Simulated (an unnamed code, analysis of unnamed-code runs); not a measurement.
# C_i (7-fold void) in MgB2C2 (Pnnm), charge −1, part 2 of 2

Wanted: the geometry of C_i (7-fold void) at charge −1 in MgB2C2 (Pnnm), and the states that it brings. We take a cell of 60 host atoms with 1 C put in.

unnamed code; plane-wave PAW DFT, PBEsol; relaxation and single points of a defect supercell at fixed charge in a uniform background.

So far: Starting point; Geometry, PBEsol.

### Step 2. Geometry, PBEsol (continued)

Level of this step: plane-wave PAW DFT, PBEsol; relaxation of all atoms of a defect supercell at fixed charge in a uniform background; PAW set soft_1 (unnamed code).

The steps of the relaxation:

| step | energy less that of the first step (eV) | largest force component (eV/Å) |
| --- | --- | --- |
| 1 | 0.0000 | 2.4807 |
| 2 | -1.9862 | 1.1919 |
| 3 | -2.6810 | 1.5414 |
| 4 | -3.1627 | 1.9794 |
| 5 | -3.6371 | 1.4108 |
| 6 | -4.0354 | 1.7458 |
| 7 | -4.3551 | 0.6085 |
| 8 | -4.4563 | 0.3863 |
| 9 | -4.4028 | 0.2895 |
| 10 | -4.4877 | 0.1860 |
| 11 | -4.4998 | 0.0836 |
| 12 | -4.5014 | 0.0272 |
| 13 | -4.5021 | 0.0360 |
| 14 | -4.5022 | 0.0054 |
| 15 | -4.5022 | 0.0054 |

Relaxation step 9 was tried and not accepted.

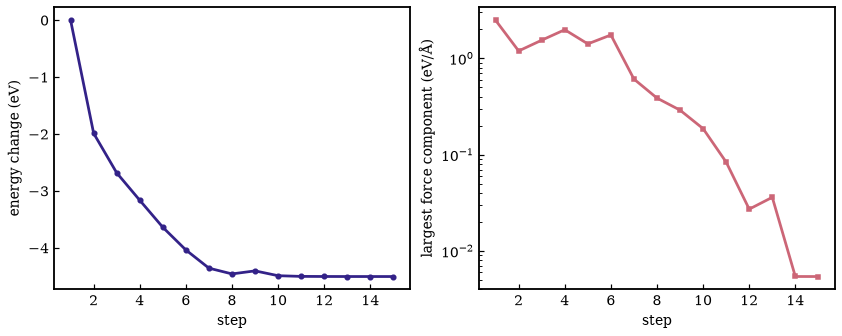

Energy and largest force along the relaxation.

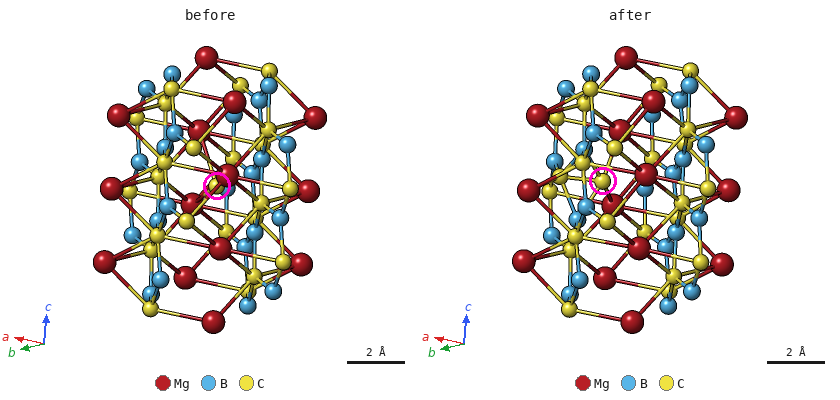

Before and after: the atoms that start within 5 Å of the centre. C61, which moves most, is ringed if it is among them.

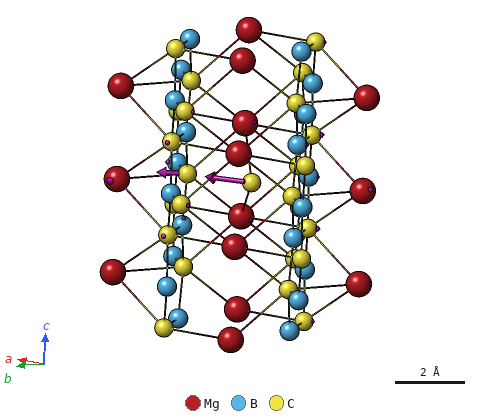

Displacements in the relaxation from the typed sites near the centre, exaggerated, the mean shift taken out; the longest in the cell stands for 1.19 Å.

The atoms that moved most (Å, from the sites as typed, ahead of the random displacement, the mean shift of all atoms taken out):

```
atom      dx      dy      dz  length
 C61   0.483   1.084  -0.009   1.187
 C13   0.000   0.629   0.000   0.629
 Mg1  -0.184   0.095   0.000   0.207
 C38   0.021  -0.135   0.006   0.136
 C18   0.021  -0.135  -0.006   0.136
 Mg2   0.099  -0.074   0.000   0.123
  B7   0.026   0.119   0.000   0.122
 B29  -0.022  -0.096   0.007   0.099
```

The largest force component ends at 0.0054 eV/Å, within the tolerance of 0.01 eV/Å. The energy fell by 4.50 eV, counted from the randomly displaced start.

Neighbours of C61 at the end:

```csv
atom,distance (Å)
C13,1.519
B10,1.627
B30,1.628
Mg23,2.140
Mg3,2.140
B7,2.379
C20,2.717
C40,2.717
```

Among the atoms that came to bonding distance: B10–C61 1.63 Å (from 2.42); C13–C61 1.52 Å (from 2.12); B30–C61 1.63 Å (from 2.41).

### Step 3. Single point

This run also reports how far each state near the gap is spread, and the spin density at the nuclei.

qm1_M1.point/input.yaml reads:

```yaml
crystal:
  checkpoint: "../qm1_M1.relax_smeared.run"
  host: checkpoint
total_charge: -1
basis:
  ecutwfc: 420
  xc_grid: 2
hamiltonian:
  xc: pbesol
  pseudopotentials: { kind: paw, paw: { folder: soft_1 }, xc_functional: pbe }
kpoints:
  mp_grid: { grid: [1, 1, 1] }
magnetization:
  spin_polarized: true
  initial_magnetization: 1
  spin_locking: { lock_magnetization: hard }
scf:
  occupations: { method: fermi_dirac, width: 0.01 }
  max_iter: 100
output:
  forces: true
  eigenvalues: true
  charged_corrections:
    epsilon: [10.49, 6.47, 9.36]
    static_epsilon: [15.97, 10.3, 13.23]
    defect_position: [0.769781, 0.184633, 0.167734]
  eigenstates: { localisation: true }
  populations: true
  efg: {}
  band_densities: [{ bands: [v1, v1] }, { bands: [c1, c1] }]
  write_density: true
  write_potential: true
  volumetric_format: npy
checkpoint:
  read: "../qm1_M1.relax_smeared.run"
  write: "../qm1_M1.point.run"
  compress: false
  write_wavefunctions: false
  write_every: 100000
```

Command:

```
> dft run input.yaml --threads 4 --pin off --max-ram 7536MiB --backend cpu --events-out ev --progress --plain --runs-dir out
```

Numbers of over 12 decimals in the logs are rounded to 6 here.

The log of the run:

```text
[...]
Warning: at least one further symmetry operation maps every atom of the structure, as the run holds it, onto an atom to within 2.09e-5 (fractional), and is not used: no operation is sought that the atoms, as the run holds them, miss by more than 2.00e-5, [...]
crystal.checkpoint: the structure is that of <dir>, a `relax` run, at its step 15: its result, under pbesol at a charge of -1 e; 61 atoms read, 0 with a starting moment; crystal.structure_sha256 for this input is
[...]
Crystal: 61 atoms, lattice volume = 549.435 Å³
Basis set: ecut = 420 eV, 10723 PW (Γ), exchange–correlation on 120×120×120 points (8 copies of the dense FFT grid, shifted against one another)
Bands: 208, of which v1, the nominal top of the filled ones, is band 147 counted from 1 (146 counted from 0)
Symmetry: 1 space group operations
[...]
k-points: 1
[...]
Starting moments: Σ|m| = 1 μB on 61 of 61 sites; this step starts from the density that it was given
[...]
SCF iter   1: F=—  HF=-32772.152808 eV  |F-HF|=—  |Δ(HF+E_count)|=         —  Δρ=2.48e-7 (↑2.48e-7 ↓2.35e-7)  dr2=1.16e-9  dr2_m=3.29e-11  M=1.000 μB ∫|m|=1.131 μB  β_m=0.30  ethr=1.32e-12  ⟨swp⟩=3.5  Hψ=991  notcnv=0
[...]
SCF iter   2: F=-32772.152808 eV  HF=-32772.152808 eV  |F-HF|=2.04e-10  |Δ(HF+E_count)|=  1.46e-10  Δρ=1.89e-7 (↑1.89e-7 ↓1.86e-7)  dr2=7.00e-10  dr2_m=2.23e-11  M=1.000 μB ∫|m|=1.131 μB  ethr=1.00e-12  ⟨swp⟩=5.5  Hψ=1501  notcnv=0
SCF 1 converged in 2 iterations: F = -32772.152808 eV  dr2 = 7.00e-10
[...]
SCF converged after 2 iterations
Magnetization: 1.0000 μB (147.0000 up, 146.0000 down)
Absolute magnetization: 1.1300 μB (∫|ρ↑−ρ↓|, with the PAW one-centre terms)
[...]
Per-site moments (μB) at R_I (Å): [(0.00720378, 0.864915), (0.000648137, 0.930583), (0.00598484, 0.882939), [... 58 left out ...]
Free energy (F): -32772.152808 eV
[...]
Internal energy: -32772.152808 eV  (E = F + TS)
E sigma→0 (E₀):  -32772.152808 eV
Fermi energy:    8.586276 (↑ 9.074484, ↓ 8.516008) eV
[...]
--- Forces (eV/Å), atoms counted from 1 ---
  atom   1  Mg    -0.00065021    -0.00150466     0.00013518
  atom   2  Mg    -0.00062964    -0.00029825    -0.00010209
  atom   3  Mg    -0.00034521    -0.00196971    -0.00037602
  [... 2 atoms left out ...]
  atom   6  B      0.00195296    -0.00069888    -0.00011657
  [... 5 atoms left out ...]
  atom  12  B      0.00086278    -0.00040284    -0.00096333
  [... 2 atoms left out ...]
  atom  15  C      0.00012006     0.00002340    -0.00017344
  [... 2 atoms left out ...]
  atom  18  C     -0.00044266     0.00161853     0.00159064
  [... 4 atoms left out ...]
  atom  23  Mg    -0.00004750    -0.00223572     0.00050066
  [... 6 atoms left out ...]
  atom  30  B      0.00029485     0.00049280     0.00542037
  [... 1 atom left out ...]
  atom  32  B      0.00078951    -0.00049325     0.00104510
  [... 5 atoms left out ...]
  atom  38  C     -0.00046594     0.00158778    -0.00176137
  [... 22 atoms left out ...]
  atom  61  C     -0.00002876    -0.00011242     0.00036776
  max |Σ_I F_I| component: 1.44e-5 eV/Å
--- PAW observables at the nuclei: V_zz in 10²¹ V/m², potentials from the cell's mean, atoms counted from 1 ---
  [... 4 lines on atoms farther from the defect left out ...]
  atom   3  Mg V_zz =    -1.206603   η = 0.8161   by run symmetry: allowed
            electrostatic potential = -1102.310076 V   contact ρ = 7792.572532 e/Å³   contact ρ_s (e/Å³): all electrons +0.103647, valence +0.105213
  [... 4 lines on atoms farther from the defect left out ...]
  atom   6  B  V_zz =    +3.153956   η = 0.1649   by run symmetry: allowed
[...]
atom  12  B  V_zz =    +3.060260   η = 0.2149   by run symmetry: allowed
[...]
atom  15  C  V_zz =    +3.101282   η = 0.1305   by run symmetry: allowed
[...]
atom  18  C  V_zz =    +2.194041   η = 0.3509   by run symmetry: allowed
[...]
atom  23  Mg V_zz =    -1.206186   η = 0.8163   by run symmetry: allowed
[...]
atom  30  B  V_zz =    -0.669950   η = 0.9080   by run symmetry: allowed
[...]
atom  32  B  V_zz =    +3.060204   η = 0.2149   by run symmetry: allowed
[...]
atom  38  C  V_zz =    +2.194055   η = 0.3509   by run symmetry: allowed
[...]
atom  61  C  V_zz =    +1.916602   η = 0.9777   by run symmetry: allowed
[...]
F Makov-Payne    = n/a  (the rows are of the electrons' constant alone; dft place-levels tells what screens the charge)
[...]
--- Band table (eV) ---
[...]
--- Löwdin populations: 61 sites ---
  site symbol       q [e]    m [muB]
     0     Mg      8.3441    -0.0023
     1     Mg      8.3156    -0.0005
     2     Mg      8.3399     0.0023
  [... 2 atoms left out ...]
     5      B      3.1469    -0.0056
  [... 5 atoms left out ...]
    11      B      3.1571    -0.0010
  [... 2 atoms left out ...]
    14      C      4.5995     0.0056
  [... 2 atoms left out ...]
    17      C      4.6528     0.0003
  [... 4 atoms left out ...]
    22     Mg      8.3399     0.0023
  [... 6 atoms left out ...]
    29      B      3.1812     0.0075
  [... 1 atom left out ...]
    31      B      3.1571    -0.0010
  [... 5 atoms left out ...]
    37      C      4.6528     0.0003
  [... 22 atoms left out ...]
    60      C      4.5363     0.2528
  spilling = 0.005243 (of n_electrons = 293.000000)
--- Band densities, each state counted as filled ---
  window                                       electrons  max residual (eV)  cut levels
  bands: [v1, v1]                    1.000000 + 1.000000             2.8e-6           0
  bands: [c1, c1]                    1.000000 + 1.000000             2.1e-6           0
```

Wall time 9.7 s (4 threads of Arm Neoverse V2, shared host); peak memory 0.89 GiB.

From eigenstates.tsv, first k-point; energies on the run's zero. The participation number counts the atoms that a state is spread over, of 61; bands count from 0.

```
spin  band  energy (eV)  occupation  participation  largest share on  share
down   140        7.115        1.00           19.9               C34   0.08
down   141        7.203        1.00           28.3               C61   0.10
down   142        7.618        1.00           28.0               C34   0.05
down   143        7.779        1.00           26.3               C17   0.05
down   144        8.274        1.00           44.1               C16   0.03
down   145        8.301        1.00           19.9               C13   0.14
down   146        8.730        0.00           16.8               C61   0.15
down   147        9.732        0.00           31.9               B51   0.07
down   148        9.982        0.00           25.9               B11   0.07
down   149       10.409        0.00           35.5               C61   0.08
down   150       10.787        0.00           32.2               B49   0.09
  up   141        7.134        1.00           30.5               C61   0.09
  up   142        7.591        1.00           27.7               C34   0.06
  up   143        7.772        1.00           25.6               C17   0.05
  up   144        8.221        1.00           40.7               C61   0.05
  up   145        8.236        1.00           20.3               C13   0.14
  up   146        8.443        1.00           18.1               C61   0.13
  up   147        9.707        0.00           32.0               B51   0.07
  up   148        9.972        0.00           26.0               B11   0.07
  up   149       10.345        0.00           39.3               C61   0.07
  up   150       10.762        0.00           31.5               B49   0.09
  up   151       10.913        0.00           42.1                B8   0.08
```

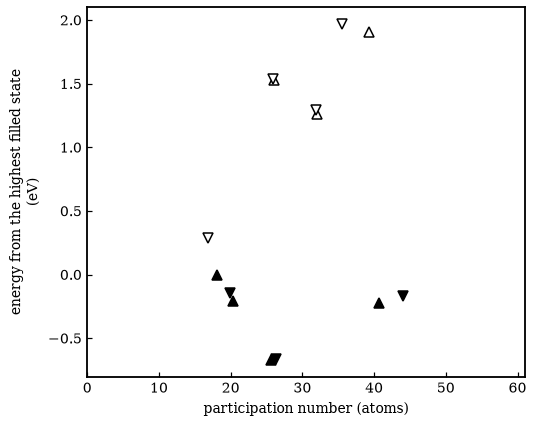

States next to the filling edge at the first k-point: energy against spread. Filled marks are occupied, open marks empty; triangles up and down are the spins.

Under PBEsol at the zone centre alone, the highest filled state is spin up, spread over 18 of 61 atoms, and the lowest empty one, 0.29 eV above it, is spin down, spread over 17 of 61 atoms.

Löwdin populations of the atoms near the centre, and their excess over far atoms of the same element, which can also hold differences between inequivalent host sites (the log counts sites from 0):

```csv
atom,distance from the centre (Å),electrons,excess
C61,1.19,4.536,-0.086
C15,2.15,4.599,-0.023
B32,2.17,3.157,-0.025
B6,2.18,3.147,-0.035
B12,2.18,3.157,-0.025
Mg23,2.35,8.340,0.016
C38,2.36,4.653,0.030
B30,2.36,3.181,-0.001
```

The largest moments in the atoms' spheres: C61 0.10, C13 0.08, C16 0.03, B7 0.03, C20 0.03, C40 0.03 μB.

Isotropic hyperfine couplings from the contact spin densities (Fermi contact term with core polarisation, no dipolar part), the largest:

```csv
atom,isotope,distance from the centre (Å),contact spin density (e/Å³),A (MHz)
B7,11B,3.44,0.144,30.6
C61,13C,1.19,0.103,17.1
C13,13C,2.70,0.0942,15.7
C60,13C,4.95,0.0406,6.8
C16,13C,3.17,0.0324,5.4
B10,11B,2.37,-0.0215,-4.6
B30,11B,2.36,-0.0214,-4.6
Mg23,25Mg,2.35,0.104,-4.2
Mg3,25Mg,2.36,0.104,-4.2
B48,11B,4.19,-0.0183,-3.9
```

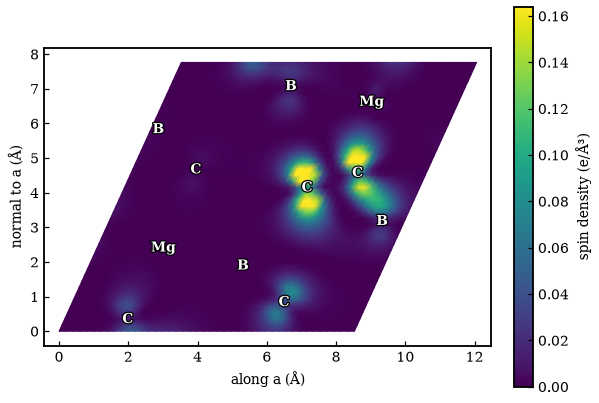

Spin density in the ab plane at fractional z = 0.168, through the centre, with atoms of Mg and B and C within 0.45 Å of it.

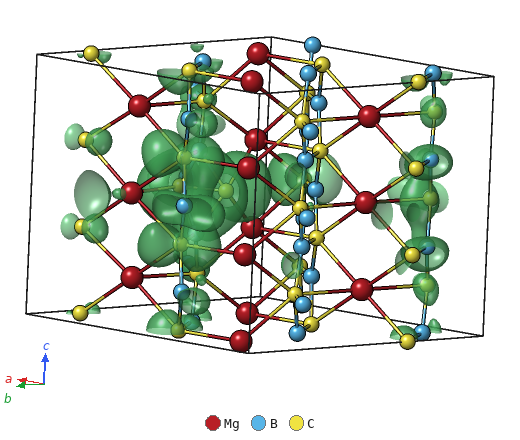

Surface of spin density = 0.0061 e/Å³, which holds about 70 % of the integral of its size.

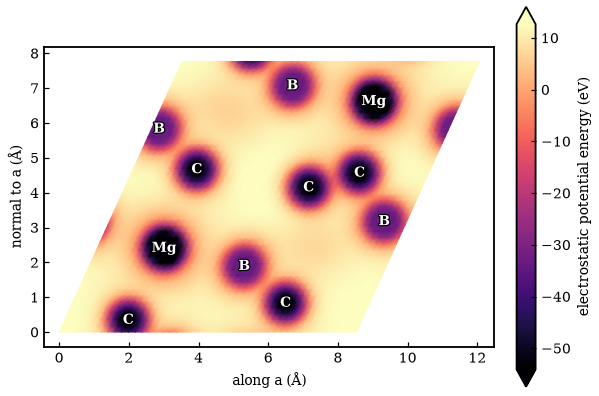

Electrostatic potential energy in the ab plane at fractional z = 0.168, through the centre, with atoms of Mg and B and C within 0.45 Å of it. With pseudopotentials it is smooth inside the atoms' cores, unlike the true potential.

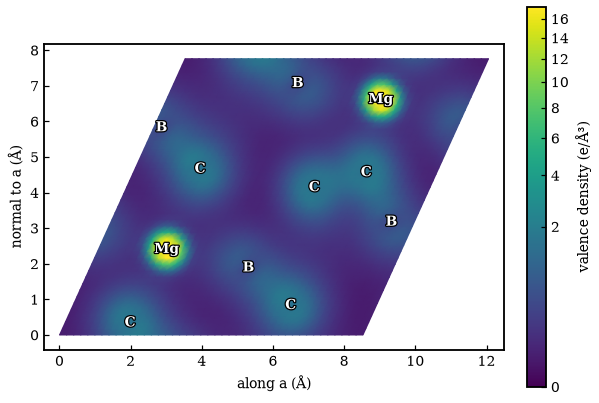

Valence density in the ab plane at fractional z = 0.168, through the centre, with atoms of Mg and B and C within 0.45 Å of it. It is the smooth field of the valence electrons, not physical close to the nuclei. The colour scale is stretched toward low values.

From the caveats of place-levels on the PBEsol run of this state at the zone centre alone, each cut to its opening words:

- charge −1 (1 μB): it parts from the run at its places by a charge that spreads by about 2.3 Å along one vector (1.3 Å or more is wide), by its potential at epsilon [10.49, 6.47, [...]
- charge −1 (1 μB): its only k-point is the zone centre, where a defect's energies can be off by tenths of an eV or more
- charge −1 (1 μB): its displacements don't fall off away from the defect: farther atoms stand 0.059 Å off the host's places
- charge −1 (1 μB): flagged: stability check not made

### Step 4. What came out

| Quantity | Value |
| --- | --- |
| charge | −1 |
| total moment | 1.00 μB, locked in the input |
| energy gained in the first finished relaxation of this state as set up | 4.50 eV, from the start as set up |
| largest displacement from the places given at the start | 1.19 Å |
| neighbours of C61 | C 1.52, B 1.63, B 1.63, Mg 2.14, Mg 2.14, B 2.38 Å |
| correction by place-levels, image charge and alignment (PBEsol) | -0.01 eV |
| highest filled state at the first k-point | spin up, spread over 18 of 61 atoms |
| lowest empty state at the first k-point | 0.29 eV above it, spin down, spread over 17 of 61 atoms |
| largest contact hyperfine coupling | 31 MHz (11B, B7) |

At charge −1 the cell relaxes by 4.50 eV from its start (a figure that depends in part on that start) in its first finished relaxation; after the last one (PBEsol) atoms stand up to 1.19 Å from the places given at the start; at the first k-point the highest filled state is spread over 18 of 61 atoms and the lowest empty one lies 0.29 eV above it. place-levels (PBEsol) holds charge −1 at 1 μB, and puts (−1/−2) at 0.66 eV above the valence top, with a gap of 1.25 eV. The energy fell by 4.502 eV from the randomly displaced start; against the sites as typed, C61 ends farthest off, by 1.19 Å, once the mean shift is taken out. C61 ends 1.19 Å from where it was put, so the defect's name tells the start alone. Against a neutral run at the same places, place-levels reads the difference in charge as wide (2.31 Å where it is widest against the cell, wide from 1.34 Å); the carrier so read can be that of either run. Limits: sampling at the zone centre alone can move energies of charged and open-shell states by tenths of an eV or more in cells of this size; the images are only 8.3 Å apart; PBEsol makes the gap too small and tends to spread out bound carriers.

[Logs are printed without paths, hosts, clocks, repeated set-up lines and the standing remarks that a program may print on its own settings, such as how far it seeks lower states.]

[Hosts, paths, dates, database ids (printed as entryN), source tags and the programs' standing remarks are cut or masked in the printed files.]

[A defect's name tells the site on which it was built; relaxed atoms can leave that site.]

[For some hosts the program warned that the k-mesh of the response run may be too coarse for force constants and the static dielectric constant; such warnings are not shown here.]
